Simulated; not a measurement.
# Run report: GeAs, single-point calculation

GeAs (2 atoms in the cell), computed with DFT PBE, scalar-relativistic, plane waves, PAW, no spin polarisation.

The structure derives from an entry of the Crystallography Open Database. It belongs to a series of runs on one base structure; here: band edges of the strained film's bulk.

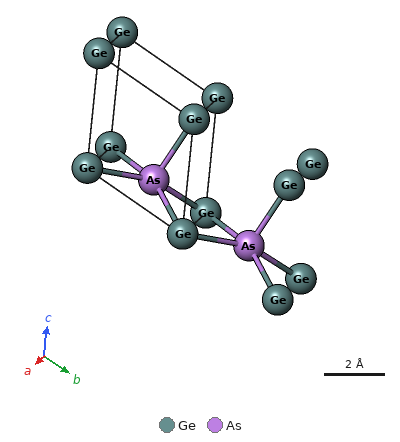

The input geometry (ball-and-stick view of the reduced cell, repeated 1 × 2 × 1, seen slightly off an axis).

**Input file**
```yaml
crystal:
  lattice:
    - [3.8938960578, 3.787e-07, -0.0017173973]
    - [3.787e-07, 3.8938960578, 0.0017173973]
    - [-1.9482138148, 1.9482138148, 2.9807021462]
  atoms:
    - { symbol: Ge, position: [-0.0057051579, 0.0057051579, -0.0108903597] }
    - { symbol: As, position: [0.4197051579, 0.5802948421, 0.8388903597] }
basis:
  ecutwfc: 420
kpoints:
  mp_grid: { grid: [9, 9, 12] }
hamiltonian:
  xc: pbe
scf:
  occupations: { method: gaussian, width: 0.1 }
output:
  forces: true
  stress: true
  eigenvalues: true
```

Machine: 2 threads of Intel Xeon (Sapphire Rapids), 32 GiB of memory available, shared host.

Launched with:
```bash
dft run input.yaml --threads 2 --pin off --max-ram 5120MiB --backend cpu --events-out ev --progress --plain --runs-dir out
```

**Output**
```
Engine: dft, x86_64-unknown-linux-gnu
Pseudopotentials: kind: paw
Pseudopotential: Ge, paw, valence charge 14, recommended cutoff 420 eV (normal), Ge.paw
Pseudopotential: As, paw, valence charge 15, recommended cutoff 420 eV (normal), As.paw
Functional definition: PBE
  parameter kappa = 0.804
  parameter beta = 0.06672455060314922
  exchange = pbe_x(kappa = kappa, mu = beta*pi^2/3)
  correlation = pbe_c(beta = beta)
Crystal: 2 atoms, lattice volume = 45.169 Å³
Basis set: ecut = 420 eV, 901 PW (Γ), exchange–correlation on 54×54×60 points (8 copies of the dense FFT grid, shifted against one another)
Bands: 19, of which v1, the nominal top of the filled ones, is band 15 counted from 1 (14 counted from 0)
Symmetry: 2 space group operations
Space group: Cm (ITA 8), of the structure as read, at distance tolerance 3.6e-5 Å
k-points: 275 of 972 (time reversal used)
Non-local potential: Ge, projectors of the file, l = 0: 2, l = 1: 2, l = 2: 3, l = 3: 1
Non-local potential: As, projectors of the file, l = 0: 2, l = 1: 2, l = 2: 3, l = 3: 1
PAW form: soft (Blöchl's): semilocal exchange-correlation on the pseudo side does not see the compensation charge
PAW one-centre angular grid: Ge, 590 points (default); XC on 64 Gauss nodes
PAW one-centre angular grid: As, 590 points (default); XC on 64 Gauss nodes
Initial density: superposition of atomic densities (neutral atoms: chi_scale 0, normalization atom), corrected by the library's trained network
Initial wavefunctions: pseudopotential atomic-orbital guess
Functional: x = pbe(κ = 0.804, μ = 0.2195149727645171), c = pbe(β = 0.06672455060314922)
SCF iter   1: F=—  HF=-9150.927450 eV  |F-HF|=—  |Δ(HF+E_count)|=         —  Δρ=1.30e-3  dr2=8.00e-4  ethr=1.77e-3  ⟨swp⟩=5.4  Hψ=24009  notcnv=0
preconditioner: auto → Kerker (q_TF=auto, 2.534 Å⁻¹)  [metal: Δε(μ)=0.018 eV  Ē_g=9.938 eV  σ=0.100 eV  W_gap=0.10  n_scr=14 (ndim 8)  ℏωp=16.6 eV  f_vac=0.003  D(μ)=1.09/eV (n_scr^D=8)]
SCF iter   2: F=—  HF=-9150.927161 eV  |F-HF|=—  |Δ(HF+E_count)|=   2.89e-4  Δρ=7.69e-4  dr2=3.07e-4  ethr=2.76e-6  ⟨swp⟩=2.7  Hψ=12136  notcnv=0
SCF iter   3: F=—  HF=-9150.927205 eV  |F-HF|=—  |Δ(HF+E_count)|=   4.41e-5  Δρ=3.68e-4  dr2=6.57e-5  ethr=1.06e-6  ⟨swp⟩=2.0  Hψ=7757  notcnv=0
SCF iter   4: F=—  HF=-9150.927211 eV  |F-HF|=—  |Δ(HF+E_count)|=   6.02e-6  Δρ=1.59e-4  dr2=1.01e-5  ethr=2.27e-7  ⟨swp⟩=2.3  Hψ=6883  notcnv=0
SCF iter   5: F=—  HF=-9150.927211 eV  |F-HF|=—  |Δ(HF+E_count)|=   5.27e-7  Δρ=6.24e-5  dr2=1.72e-6  ethr=3.49e-8  ⟨swp⟩=2.0  Hψ=9142  notcnv=0
SCF iter   6: F=—  HF=-9150.927210 eV  |F-HF|=—  |Δ(HF+E_count)|=   8.05e-7  Δρ=2.61e-5  dr2=3.05e-7  ethr=5.92e-9  ⟨swp⟩=2.0  Hψ=9146  notcnv=0
SCF iter   7: F=-9150.927210 eV  HF=-9150.927210 eV  |F-HF|=1.87e-8  |Δ(HF+E_count)|=   2.91e-7  Δρ=1.36e-5  dr2=4.26e-8  ethr=3.45e-10  ⟨swp⟩=5.6  Hψ=23449  notcnv=0
SCF 1 converged in 7 iterations: F = -9150.927210 eV  dr2 = 4.26e-8
  greatest PAW one-centre occupation: 0.999 electrons in one spin orbital (limit 2), on the As atom at site 1 (counted from 0), in its partial waves of l = 2
SCF converged after 7 iterations
Free energy (F): -9150.927210 eV
Harris-Foulkes:  -9150.927210 eV  (|F-HF|=1.87e-8)
Internal energy: -9150.921788 eV  (E = F + TS)
E sigma→0 (E₀):  -9150.924499 eV
Entropy (-TS):   -0.005421 eV (-2.711 meV/atom)
Fermi energy:    8.818007 eV
--- Per-component energies (eV) ---
  E_band       = -391.782449
  E_kinetic    = 210.771740
  E_local      = -4038.257503  (includes V_loc(G=0)·N_el)
  E_nonlocal   = -254.748162
  E_hartree    = 1954.153499
  E_xc         = -153.444759
  E_vxc        = -141.974935  (∫ρ·V_xc dr)
  E_paw        = -3852.316458  (= ΣΔE_a)
  E_vpaw       = -75.892813  (= ΣTr[D̂ρ^β])
  E_aug_tail   = 0.000346  (compensation charges beyond the density's cutoff)
  E_ewald      = -3017.080492
  E_smearing   = -0.005421  (= −TS)
  E_closure    = -0.000000  (closes the sum)
  Σ components = -9150.927210   (vs F -9150.927210, Δ=0.00e0)
--- Forces (eV/Å), atoms counted from 1 ---
  atom   1  Ge    -0.00118799     0.00118799    -0.00151908
  atom   2  As     0.00118788    -0.00118788     0.00150056
  max |Σ_I F_I| component: 1.85e-5 eV/Å
--- Stress (GPa, compression-positive) ---
       -6.757195       0.016536      -0.006449
        0.016536      -6.757195       0.006449
       -0.006449       0.006449       0.005982
  P = ⅓ Tr σ = -4.5028 GPa (-45.028 kbar)
--- Band table (eV; the first three rows and the last of 275) ---
  k-point 0: bands = ["-26.6568", "-26.6551", "-26.6230", "-26.6225", "-26.6176", "-15.7141", "-15.7124", "-15.6910", "-15.6876", "-15.6873", "-4.1809", "5.4775", "8.0791", "8.0807", "8.1588", "12.9645", "13.1561", "13.1564", "15.1311"]
  k-point 1: bands = ["-26.6568", "-26.6551", "-26.6229", "-26.6224", "-26.6177", "-15.7140", "-15.7125", "-15.6915", "-15.6873", "-15.6869", "-4.0840", "5.0069", "7.8863", "7.8878", "8.6166", "12.0953", "13.4166", "13.4170", "14.7310"]
  k-point 2: bands = ["-26.6567", "-26.6552", "-26.6226", "-26.6221", "-26.6177", "-15.7136", "-15.7128", "-15.6929", "-15.6862", "-15.6859", "-3.7983", "4.1333", "7.4377", "7.4392", "8.6862", "11.6201", "13.9922", "14.0444", "14.0487"]
  k-point 274: bands = ["-26.6576", "-26.6527", "-26.6232", "-26.6215", "-26.6168", "-15.7225", "-15.7032", "-15.6897", "-15.6884", "-15.6835", "-1.4476", "1.6442", "3.8420", "5.4330", "7.3409", "12.5017", "13.2490", "16.4676", "17.4537"]
```

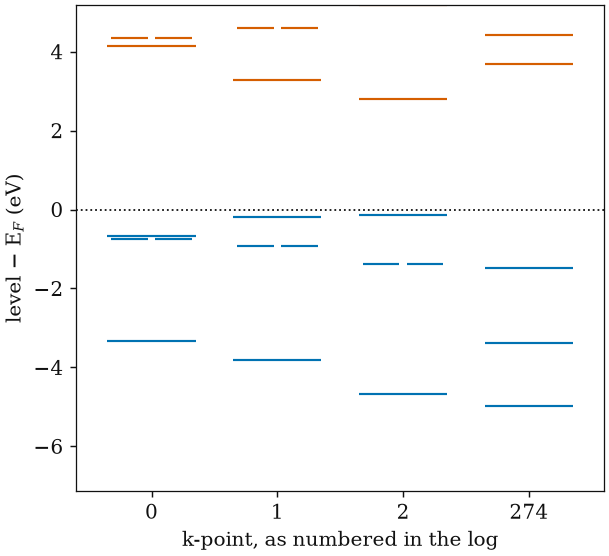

Kohn–Sham levels near the Fermi level (dotted) at the few k-points that the log prints; levels within 0.02 eV of each other stand side by side. The system is metallic on the full mesh.

**Key numbers**

| quantity | value |
| --- | --- |
| outcome | converged |
| space group (tolerance 0.01 Å) | I4mm (107) |
| electrons treated | 29 |
| free energy | −9150.9272 eV |
| Fermi energy | 8.818 eV |
| gap on the k-point mesh | none (metallic) |
| pressure | −4.50 GPa |
| largest force (length of the vector) | 0.002 eV/Å |
| wall time | 6.8 s (CPU time 13 s) |
| peak memory | 0.59 GiB |
